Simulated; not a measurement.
# BF₂ (quartet): PBE, BLYP, r2SCAN, B97M-V, PBE0, B3LYP over vertical spin and charge gaps, def2-QZVPP

How well do these functionals follow the top wave-function level for BF₂ (quartet) over vertical spin and charge gaps?

Program: an electronic-structure code, Gaussian basis. Level of theory: def2-QZVPP, all electrons in the functionals. These are calculated values, not measurements.

Plan: PBE, BLYP, r2SCAN, B97M-V, PBE0, B3LYP, at charge 0, quartet; charge 0, doublet; charge 0, sextet; charge 1, triplet; charge 1, quintet.

### Step 1. What is computed

The geometry is a PBE0/def2-TZVP stationary point (not a proven minimum).

3 atoms, charge 0, spin multiplicity 4.

Atoms are counted from 1 here; the program's logs count them from 0.

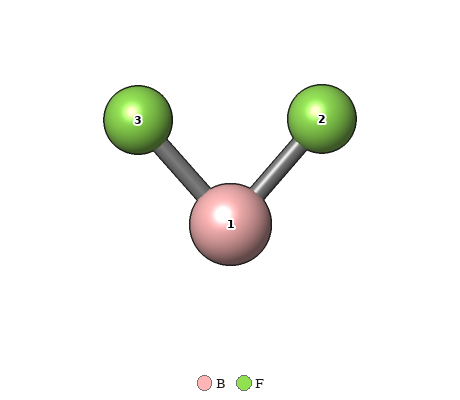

The geometry (boron pink, fluorine green); atoms are numbered from 1 in the order of the file.

Geometry (Å):

```
B     0.0000   -0.8609    0.0000
F     0.0000    0.2450   -0.9680
F     0.0000    0.2450    0.9680
```

No dispersion term is added; B97M-V holds VV10 nonlocal correlation. B3LYP takes the VWN-RPA correlation.

The geometry shown and the zero of energy belong to the point charge 0, quartet. The yardstick, UCCSD(T), and other wave-function levels (R restricted, U unrestricted, valence and pair active spaces) come from earlier runs.

### Step 2. PBE, charge 0, quartet

Input file in.yaml:

```yaml
crystal:
  periodic: [false, false, false]
  atoms:
    - {symbol: B, position_ang: [0.000000, -0.860948, 0.000000]}
    - {symbol: F, position_ang: [0.000000, 0.244960, -0.967951]}
    - {symbol: F, position_ang: [0.000000, 0.244960, 0.967951]}
basis:
  gaussian: {orbitals: "def2-QZVPP.json"}
magnetization: {spin_polarized: true, initial_magnetization: 3}
hamiltonian: {xc: {name: PBE}}
output: {orbitals: {seedname: orbitals}}
```

Run with:

```
dft run in.yaml --threads 1 --pin off --events-out ev --progress --plain --max-ram 2393MiB
```

The log of the run, cut to the lines that bear on the results:

```text
Functional definition: PBE
  name "PBE"
  cite "Perdew, Burke & Ernzerhof, Phys. Rev. Lett. 77, 3865 (1996) doi:10.1103/PhysRevLett.77.3865"
  parent pbe
[...]
567 factors; their error is unknown
[...]
mean field -6100.06548533 eV, -224.1732718129 hartree, gradient 2.4e-5 eV, S^2 3.753293; 1 other end points of the search recorded, 0 dependent functions left out
reference -6100.06552913 eV, -224.1732734225 hartree; 13, 10 occupied and 158, 161 virtual orbitals, 567 factors
Total energy: -6100.06552913 eV, -224.1732734225 hartree
```

Run time: 3.8 s. Hardware: 1 thread of Intel Xeon Platinum 8259CL at 2.50GHz, shared host; peak memory 0.25 GiB.

From the report: ⟨S²⟩ of the determinant 3.753 (pure quartet: 3.75).

### Step 3. PBE, charge 0, doublet

Changes to in.yaml since step 2:

```diff
@@ -8,3 +8,3 @@
   gaussian: {orbitals: "def2-QZVPP.json"}
-magnetization: {spin_polarized: true, initial_magnetization: 3}
+magnetization: {spin_polarized: true, initial_magnetization: 1}
 hamiltonian: {xc: {name: PBE}}
```

Same command.

The log of the run, cut to the lines that bear on the results:

```text
Functional definition: PBE
  name "PBE"
  cite "Perdew, Burke & Ernzerhof, Phys. Rev. Lett. 77, 3865 (1996) doi:10.1103/PhysRevLett.77.3865"
  parent pbe
[...]
567 factors; their error is unknown
[...]
mean field -6105.42941086 eV, -224.3703924403 hartree, gradient 7.4e-6 eV, S^2 0.753048; 0 other end points of the search recorded, 0 dependent functions left out
reference -6105.42944513 eV, -224.3703936998 hartree; 12, 11 occupied and 159, 160 virtual orbitals, 567 factors
Total energy: -6105.42944513 eV, -224.3703936998 hartree
```

It took 3 s on 1 thread of Intel Xeon Platinum 8259CL at 2.50GHz, shared host; peak memory 0.25 GiB.

From the report: ⟨S²⟩ of the determinant 0.753 (pure doublet: 0.75).

From charge 0, quartet: -5.364 eV.

### Step 4. PBE, charge 0, sextet

Changes to in.yaml since step 3:

```diff
@@ -8,3 +8,3 @@
   gaussian: {orbitals: "def2-QZVPP.json"}
-magnetization: {spin_polarized: true, initial_magnetization: 1}
+magnetization: {spin_polarized: true, initial_magnetization: 5}
 hamiltonian: {xc: {name: PBE}}
```

Launched as before.

The log of the run, cut to the lines that bear on the results:

```text
Functional definition: PBE
  name "PBE"
  cite "Perdew, Burke & Ernzerhof, Phys. Rev. Lett. 77, 3865 (1996) doi:10.1103/PhysRevLett.77.3865"
  parent pbe
[...]
567 factors; their error is unknown
[...]
mean field -6088.41455896 eV, -223.7451081662 hartree, gradient 3.7e-5 eV, S^2 8.754479; 6 other end points of the search recorded, 0 dependent functions left out
reference -6088.41459874 eV, -223.7451096281 hartree; 14, 9 occupied and 157, 162 virtual orbitals, 567 factors
Total energy: -6088.41459874 eV, -223.7451096281 hartree
```

Run time: 7.5 s. Hardware: 1 thread of Intel Xeon Platinum 8259CL at 2.50GHz, shared host; peak memory 0.28 GiB.

From the report: ⟨S²⟩ of the determinant 8.754 (pure sextet: 8.75).

From charge 0, quartet: +11.651 eV.

### Step 5. PBE, charge 1, triplet

Changes to in.yaml since step 4:

```diff
@@ -8,3 +8,4 @@
   gaussian: {orbitals: "def2-QZVPP.json"}
-magnetization: {spin_polarized: true, initial_magnetization: 5}
+total_charge: 1
+magnetization: {spin_polarized: true, initial_magnetization: 2}
 hamiltonian: {xc: {name: PBE}}
```

The command is unchanged.

The log of the run, cut to the lines that bear on the results:

```text
Functional definition: PBE
  name "PBE"
  cite "Perdew, Burke & Ernzerhof, Phys. Rev. Lett. 77, 3865 (1996) doi:10.1103/PhysRevLett.77.3865"
  parent pbe
[...]
567 factors; their error is unknown
[...]
mean field -6092.57692094 eV, -223.8980721474 hartree, gradient 3.6e-5 eV, S^2 2.003023; 0 other end points of the search recorded, 0 dependent functions left out
reference -6092.57695024 eV, -223.8980732242 hartree; 12, 10 occupied and 159, 161 virtual orbitals, 567 factors
Total energy: -6092.57695024 eV, -223.8980732242 hartree
```

Run time: 3.3 s. Hardware: 1 thread of Intel Xeon Platinum 8259CL at 2.50GHz, shared host.

From the report: ⟨S²⟩ of the determinant 2.003 (pure triplet: 2.00).

From charge 0, quartet: +7.489 eV.

### Step 6. PBE, charge 1, quintet

Changes to in.yaml since step 5:

```diff
@@ -9,3 +9,3 @@
 total_charge: 1
-magnetization: {spin_polarized: true, initial_magnetization: 2}
+magnetization: {spin_polarized: true, initial_magnetization: 4}
 hamiltonian: {xc: {name: PBE}}
```

Launched as before.

The log of the run, cut to the lines that bear on the results:

```text
Functional definition: PBE
  name "PBE"
  cite "Perdew, Burke & Ernzerhof, Phys. Rev. Lett. 77, 3865 (1996) doi:10.1103/PhysRevLett.77.3865"
  parent pbe
[...]
567 factors; their error is unknown
[...]
mean field -6084.01650374 eV, -223.5834826178 hartree, gradient 2.7e-5 eV, S^2 6.004372; 2 other end points of the search recorded, 0 dependent functions left out
reference -6084.01654222 eV, -223.5834840320 hartree; 13, 9 occupied and 158, 162 virtual orbitals, 567 factors
Total energy: -6084.01654222 eV, -223.5834840320 hartree
```

Wall time 4.1 s (1 thread of Intel Xeon Platinum 8259CL at 2.50GHz, shared host); peak memory 0.25 GiB.

From the report: ⟨S²⟩ of the determinant 6.004 (pure quintet: 6.00).

From charge 0, quartet: +16.049 eV.

### Step 7. BLYP, charge 0, quartet

Input file in.yaml:

```yaml
crystal:
  periodic: [false, false, false]
  atoms:
    - {symbol: B, position_ang: [0.000000, -0.860948, 0.000000]}
    - {symbol: F, position_ang: [0.000000, 0.244960, -0.967951]}
    - {symbol: F, position_ang: [0.000000, 0.244960, 0.967951]}
basis:
  gaussian: {orbitals: "def2-QZVPP.json"}
magnetization: {spin_polarized: true, initial_magnetization: 3}
hamiltonian: {xc: {name: BLYP}}
```

The command is unchanged.

The log of the run, cut to the lines that bear on the results:

```text
Functional definition: BLYP
  name "BLYP"
  cite "Becke, Phys. Rev. A 38, 3098 (1988) doi:10.1103/PhysRevA.38.3098"
  cite "Lee, Yang & Parr, Phys. Rev. B 37, 785 (1988) doi:10.1103/PhysRevB.37.785"
[...]
567 factors; their error is unknown
[...]
mean field -6105.68466550 eV, -224.3797728755 hartree, gradient 3.1e-5 eV, S^2 3.753356; 0 other end points of the search recorded, 0 dependent functions left out
reference -6105.68493048 eV, -224.3797826132 hartree; 13, 10 occupied and 158, 161 virtual orbitals, 567 factors
Total energy: -6105.68493048 eV, -224.3797826132 hartree
```

Run time: 3.2 s. Hardware: 1 thread of Intel Xeon Platinum 8259CL at 2.50GHz, shared host.

From the report: ⟨S²⟩ of the determinant 3.753 (pure quartet: 3.75).

### Step 8. BLYP, charge 0, doublet

Changes to in.yaml since step 7:

```diff
@@ -8,3 +8,3 @@
   gaussian: {orbitals: "def2-QZVPP.json"}
-magnetization: {spin_polarized: true, initial_magnetization: 3}
+magnetization: {spin_polarized: true, initial_magnetization: 1}
 hamiltonian: {xc: {name: BLYP}}
```

Same command.

The log of the run, cut to the lines that bear on the results:

```text
Functional definition: BLYP
  name "BLYP"
  cite "Becke, Phys. Rev. A 38, 3098 (1988) doi:10.1103/PhysRevA.38.3098"
  cite "Lee, Yang & Parr, Phys. Rev. B 37, 785 (1988) doi:10.1103/PhysRevB.37.785"
[...]
567 factors; their error is unknown
[...]
mean field -6111.16518330 eV, -224.5811781897 hartree, gradient 7.2e-6 eV, S^2 0.752078; 0 other end points of the search recorded, 0 dependent functions left out
reference -6111.16543363 eV, -224.5811873893 hartree; 12, 11 occupied and 159, 160 virtual orbitals, 567 factors
Total energy: -6111.16543363 eV, -224.5811873893 hartree
```

Run time: 3.6 s. Hardware: 1 thread of Intel Xeon Platinum 8259CL at 2.50GHz, shared host.

From the report: ⟨S²⟩ of the determinant 0.752 (pure doublet: 0.75).

From charge 0, quartet: -5.481 eV.

### Step 9. BLYP, charge 0, sextet

Changes to in.yaml since step 8:

```diff
@@ -8,3 +8,3 @@
   gaussian: {orbitals: "def2-QZVPP.json"}
-magnetization: {spin_polarized: true, initial_magnetization: 1}
+magnetization: {spin_polarized: true, initial_magnetization: 5}
 hamiltonian: {xc: {name: BLYP}}
```

Launched as before.

The log of the run, cut to the lines that bear on the results:

```text
Functional definition: BLYP
  name "BLYP"
  cite "Becke, Phys. Rev. A 38, 3098 (1988) doi:10.1103/PhysRevA.38.3098"
  cite "Lee, Yang & Parr, Phys. Rev. B 37, 785 (1988) doi:10.1103/PhysRevB.37.785"
[...]
567 factors; their error is unknown
[...]
mean field -6093.87835979 eV, -223.9458991432 hartree, gradient 2.8e-5 eV, S^2 8.755222; 7 other end points of the search recorded, 0 dependent functions left out
reference -6093.87862671 eV, -223.9459089523 hartree; 14, 9 occupied and 157, 162 virtual orbitals, 567 factors
Total energy: -6093.87862671 eV, -223.9459089523 hartree
```

Wall time 9 s (1 thread of Intel Xeon Platinum 8259CL at 2.50GHz, shared host); peak memory 0.28 GiB.

From the report: ⟨S²⟩ of the determinant 8.755 (pure sextet: 8.75).

From charge 0, quartet: +11.806 eV.

### Step 10. BLYP, charge 1, triplet

Changes to in.yaml since step 9:

```diff
@@ -8,3 +8,4 @@
   gaussian: {orbitals: "def2-QZVPP.json"}
-magnetization: {spin_polarized: true, initial_magnetization: 5}
+total_charge: 1
+magnetization: {spin_polarized: true, initial_magnetization: 2}
 hamiltonian: {xc: {name: BLYP}}
```

The command is unchanged.

The log of the run, cut to the lines that bear on the results:

```text
Functional definition: BLYP
  name "BLYP"
  cite "Becke, Phys. Rev. A 38, 3098 (1988) doi:10.1103/PhysRevA.38.3098"
  cite "Lee, Yang & Parr, Phys. Rev. B 37, 785 (1988) doi:10.1103/PhysRevB.37.785"
[...]
567 factors; their error is unknown
[...]
mean field -6098.37990262 eV, -224.1113277908 hartree, gradient 3.9e-5 eV, S^2 2.002910; 0 other end points of the search recorded, 0 dependent functions left out
reference -6098.38013235 eV, -224.1113362335 hartree; 12, 10 occupied and 159, 161 virtual orbitals, 567 factors
Total energy: -6098.38013235 eV, -224.1113362335 hartree
```

Wall time 3.9 s (1 thread of Intel Xeon Platinum 8259CL at 2.50GHz, shared host).

From the report: ⟨S²⟩ of the determinant 2.003 (pure triplet: 2.00).

From charge 0, quartet: +7.305 eV.

### Step 11. BLYP, charge 1, quintet

Changes to in.yaml since step 10:

```diff
@@ -9,3 +9,3 @@
 total_charge: 1
-magnetization: {spin_polarized: true, initial_magnetization: 2}
+magnetization: {spin_polarized: true, initial_magnetization: 4}
 hamiltonian: {xc: {name: BLYP}}
```

Same command.

The log of the run, cut to the lines that bear on the results:

```text
Functional definition: BLYP
  name "BLYP"
  cite "Becke, Phys. Rev. A 38, 3098 (1988) doi:10.1103/PhysRevA.38.3098"
  cite "Lee, Yang & Parr, Phys. Rev. B 37, 785 (1988) doi:10.1103/PhysRevB.37.785"
[...]
567 factors; their error is unknown
[...]
mean field -6089.70432687 eV, -223.7925062627 hartree, gradient 2.5e-5 eV, S^2 6.004888; 1 other end points of the search recorded, 0 dependent functions left out
reference -6089.70457457 eV, -223.7925153655 hartree; 13, 9 occupied and 158, 162 virtual orbitals, 567 factors
Total energy: -6089.70457457 eV, -223.7925153655 hartree
```

It took 4.2 s on 1 thread of Intel Xeon Platinum 8259CL at 2.50GHz, shared host; peak memory 0.25 GiB.

From the report: ⟨S²⟩ of the determinant 6.005 (pure quintet: 6.00).

From charge 0, quartet: +15.980 eV.

### Step 12. r2SCAN, charge 0, quartet

Changes to in.yaml since step 11:

```diff
@@ -8,4 +8,3 @@
   gaussian: {orbitals: "def2-QZVPP.json"}
-total_charge: 1
-magnetization: {spin_polarized: true, initial_magnetization: 4}
-hamiltonian: {xc: {name: BLYP}}
+magnetization: {spin_polarized: true, initial_magnetization: 3}
+hamiltonian: {xc: {name: r2SCAN}}
```

The command is unchanged.

The log of the run, cut to the lines that bear on the results:

```text
Functional definition: r2SCAN
  name "r2SCAN"
  cite "Furness, Kaplan, Ning, Perdew & Sun, J. Phys. Chem. Lett. 11, 8208 (2020) doi:10.1021/acs.jpclett.0c02405"
  cite "Furness, Kaplan, Ning, Perdew & Sun, J. Phys. Chem. Lett. 11, 9248 (2020) doi:10.1021/acs.jpclett.0c03077"
  parent r2scan
[...]
567 factors; their error is unknown
[...]
mean field -6103.63170162 eV, -224.3043278444 hartree, gradient 4.8e-5 eV, S^2 3.756642; 1 other end points of the search recorded, 0 dependent functions left out
reference -6103.63171810 eV, -224.3043284500 hartree; 13, 10 occupied and 158, 161 virtual orbitals, 567 factors
Total energy: -6103.63171810 eV, -224.3043284500 hartree
```

Run time: 6 s. Hardware: 1 thread of Intel Xeon Platinum 8259CL at 2.50GHz, shared host; peak memory 0.27 GiB.

From the report: ⟨S²⟩ of the determinant 3.757 (pure quartet: 3.75).

### Step 13. r2SCAN, charge 0, doublet

Changes to in.yaml since step 12:

```diff
@@ -8,3 +8,3 @@
   gaussian: {orbitals: "def2-QZVPP.json"}
-magnetization: {spin_polarized: true, initial_magnetization: 3}
+magnetization: {spin_polarized: true, initial_magnetization: 1}
 hamiltonian: {xc: {name: r2SCAN}}
```

Same command.

The log of the run, cut to the lines that bear on the results:

```text
Functional definition: r2SCAN
  name "r2SCAN"
  cite "Furness, Kaplan, Ning, Perdew & Sun, J. Phys. Chem. Lett. 11, 8208 (2020) doi:10.1021/acs.jpclett.0c02405"
  cite "Furness, Kaplan, Ning, Perdew & Sun, J. Phys. Chem. Lett. 11, 9248 (2020) doi:10.1021/acs.jpclett.0c03077"
  parent r2scan
[...]
567 factors; their error is unknown
[...]
mean field -6108.89954504 eV, -224.4979175192 hartree, gradient 6.6e-5 eV, S^2 0.754285; 0 other end points of the search recorded, 0 dependent functions left out
reference -6108.89955694 eV, -224.4979179565 hartree; 12, 11 occupied and 159, 160 virtual orbitals, 567 factors
Total energy: -6108.89955694 eV, -224.4979179565 hartree
```

Wall time 5.5 s (1 thread of Intel Xeon Platinum 8259CL at 2.50GHz, shared host); peak memory 0.27 GiB.

From the report: ⟨S²⟩ of the determinant 0.754 (pure doublet: 0.75).

From charge 0, quartet: -5.268 eV.

### Step 14. r2SCAN, charge 0, sextet

Changes to in.yaml since step 13:

```diff
@@ -8,3 +8,3 @@
   gaussian: {orbitals: "def2-QZVPP.json"}
-magnetization: {spin_polarized: true, initial_magnetization: 1}
+magnetization: {spin_polarized: true, initial_magnetization: 5}
 hamiltonian: {xc: {name: r2SCAN}}
```

Launched as before.

The log of the run, cut to the lines that bear on the results:

```text
Functional definition: r2SCAN
  name "r2SCAN"
  cite "Furness, Kaplan, Ning, Perdew & Sun, J. Phys. Chem. Lett. 11, 8208 (2020) doi:10.1021/acs.jpclett.0c02405"
  cite "Furness, Kaplan, Ning, Perdew & Sun, J. Phys. Chem. Lett. 11, 9248 (2020) doi:10.1021/acs.jpclett.0c03077"
  parent r2scan
[...]
567 factors; their error is unknown
[...]
mean field -6091.78769452 eV, -223.8690686116 hartree, gradient 3.7e-6 eV, S^2 8.758369; 14 other end points of the search recorded, 0 dependent functions left out
reference -6091.78771027 eV, -223.8690691905 hartree; 14, 9 occupied and 157, 162 virtual orbitals, 567 factors
Total energy: -6091.78771027 eV, -223.8690691905 hartree
```

It took 48 s on 1 thread of Intel Xeon Platinum 8259CL at 2.50GHz, shared host; peak memory 0.36 GiB.

From the report: ⟨S²⟩ of the determinant 8.758 (pure sextet: 8.75).

From charge 0, quartet: +11.844 eV.

### Step 15. r2SCAN, charge 1, triplet

Changes to in.yaml since step 14:

```diff
@@ -8,3 +8,4 @@
   gaussian: {orbitals: "def2-QZVPP.json"}
-magnetization: {spin_polarized: true, initial_magnetization: 5}
+total_charge: 1
+magnetization: {spin_polarized: true, initial_magnetization: 2}
 hamiltonian: {xc: {name: r2SCAN}}
```

Same command.

The log of the run, cut to the lines that bear on the results:

```text
Functional definition: r2SCAN
  name "r2SCAN"
  cite "Furness, Kaplan, Ning, Perdew & Sun, J. Phys. Chem. Lett. 11, 8208 (2020) doi:10.1021/acs.jpclett.0c02405"
  cite "Furness, Kaplan, Ning, Perdew & Sun, J. Phys. Chem. Lett. 11, 9248 (2020) doi:10.1021/acs.jpclett.0c03077"
  parent r2scan
[...]
567 factors; their error is unknown
[...]
mean field -6095.99893991 eV, -224.0238290252 hartree, gradient 7.1e-5 eV, S^2 2.006361; 0 other end points of the search recorded, 0 dependent functions left out
reference -6095.99894874 eV, -224.0238293498 hartree; 12, 10 occupied and 159, 161 virtual orbitals, 567 factors
Total energy: -6095.99894874 eV, -224.0238293498 hartree
```

Run time: 5.5 s. Hardware: 1 thread of Intel Xeon Platinum 8259CL at 2.50GHz, shared host; peak memory 0.27 GiB.

From the report: ⟨S²⟩ of the determinant 2.006 (pure triplet: 2.00).

From charge 0, quartet: +7.633 eV.

### Step 16. r2SCAN, charge 1, quintet

Changes to in.yaml since step 15:

```diff
@@ -9,3 +9,3 @@
 total_charge: 1
-magnetization: {spin_polarized: true, initial_magnetization: 2}
+magnetization: {spin_polarized: true, initial_magnetization: 4}
 hamiltonian: {xc: {name: r2SCAN}}
```

Launched as before.

The log of the run, cut to the lines that bear on the results:

```text
Functional definition: r2SCAN
  name "r2SCAN"
  cite "Furness, Kaplan, Ning, Perdew & Sun, J. Phys. Chem. Lett. 11, 8208 (2020) doi:10.1021/acs.jpclett.0c02405"
  cite "Furness, Kaplan, Ning, Perdew & Sun, J. Phys. Chem. Lett. 11, 9248 (2020) doi:10.1021/acs.jpclett.0c03077"
  parent r2scan
[...]
567 factors; their error is unknown
[...]
mean field -6087.46472795 eV, -223.7102025205 hartree, gradient 7.4e-7 eV, S^2 6.008067; 7 other end points of the search recorded, 0 dependent functions left out
reference -6087.46474001 eV, -223.7102029636 hartree; 13, 9 occupied and 158, 162 virtual orbitals, 567 factors
Total energy: -6087.46474001 eV, -223.7102029636 hartree
```

It took 47 s on 1 thread of Intel Xeon Platinum 8259CL at 2.50GHz, shared host; peak memory 0.34 GiB.

From the report: ⟨S²⟩ of the determinant 6.008 (pure quintet: 6.00).

From charge 0, quartet: +16.167 eV.

### Step 17. B97M-V, charge 0, quartet

Changes to in.yaml since step 16:

```diff
@@ -8,4 +8,3 @@
   gaussian: {orbitals: "def2-QZVPP.json"}
-total_charge: 1
-magnetization: {spin_polarized: true, initial_magnetization: 4}
-hamiltonian: {xc: {name: r2SCAN}}
+magnetization: {spin_polarized: true, initial_magnetization: 3}
+hamiltonian: {xc: {name: B97M-V}}
```

The command is unchanged.

The log of the run, cut to the lines that bear on the results:

```text
Functional definition: B97M-V
  name "B97M-V"
  cite "Mardirossian & Head-Gordon, J. Chem. Phys. 142, 074111 (2015) doi:10.1063/1.4907719"
  cite "Becke, J. Chem. Phys. 107, 8554 (1997) doi:10.1063/1.475007"
  cite "Vydrov & Van Voorhis, J. Chem. Phys. 133, 244103 (2010) doi:10.1063/1.3521275"
  # Of w^i u^j: cxij and so on, Table III.
[...]
  gx(w, u) = cx00 + cx01*u + cx02*u^2 + (cx10 + cx11*u)*w
[...]
  gos(w, u) = cos00 + cos01*u + cos03*u^3 + cos10*w + cos32*w^3*u^2
[...]
      + integral(e_c_pw_mod_opposite_spin*gos(b97_w_opposite, b97_u_opposite)) + vv10(b, c)
567 factors; their error is unknown
[...]
mean field -6104.01391764 eV, -224.3183740240 hartree, gradient 1.7e-5 eV, S^2 3.756026; 1 other end points of the search recorded, 0 dependent functions left out
reference -6104.01397935 eV, -224.3183762918 hartree; 13, 10 occupied and 158, 161 virtual orbitals, 567 factors
Total energy: -6104.01397935 eV, -224.3183762918 hartree
```

It took 9.5 s on 1 thread of Intel Xeon Platinum 8259CL at 2.50GHz, shared host; peak memory 0.32 GiB.

From the report: ⟨S²⟩ of the determinant 3.756 (pure quartet: 3.75).

### Step 18. B97M-V, charge 0, doublet

Changes to in.yaml since step 17:

```diff
@@ -8,3 +8,3 @@
   gaussian: {orbitals: "def2-QZVPP.json"}
-magnetization: {spin_polarized: true, initial_magnetization: 3}
+magnetization: {spin_polarized: true, initial_magnetization: 1}
 hamiltonian: {xc: {name: B97M-V}}
```

Same command.

The log of the run, cut to the lines that bear on the results:

```text
Functional definition: B97M-V
  name "B97M-V"
  cite "Mardirossian & Head-Gordon, J. Chem. Phys. 142, 074111 (2015) doi:10.1063/1.4907719"
  cite "Becke, J. Chem. Phys. 107, 8554 (1997) doi:10.1063/1.475007"
  cite "Vydrov & Van Voorhis, J. Chem. Phys. 133, 244103 (2010) doi:10.1063/1.3521275"
  # Of w^i u^j: cxij and so on, Table III.
[...]
  gx(w, u) = cx00 + cx01*u + cx02*u^2 + (cx10 + cx11*u)*w
[...]
  gos(w, u) = cos00 + cos01*u + cos03*u^3 + cos10*w + cos32*w^3*u^2
[...]
      + integral(e_c_pw_mod_opposite_spin*gos(b97_w_opposite, b97_u_opposite)) + vv10(b, c)
567 factors; their error is unknown
[...]
mean field -6109.60108961 eV, -224.5236988069 hartree, gradient 5.4e-5 eV, S^2 0.753887; 0 other end points of the search recorded, 0 dependent functions left out
reference -6109.60113726 eV, -224.5237005579 hartree; 12, 11 occupied and 159, 160 virtual orbitals, 567 factors
Total energy: -6109.60113726 eV, -224.5237005579 hartree
```

Wall time 8 s (1 thread of Intel Xeon Platinum 8259CL at 2.50GHz, shared host); peak memory 0.31 GiB.

From the report: ⟨S²⟩ of the determinant 0.754 (pure doublet: 0.75).

From charge 0, quartet: -5.587 eV.

(Part 1 of 2 ends here.)
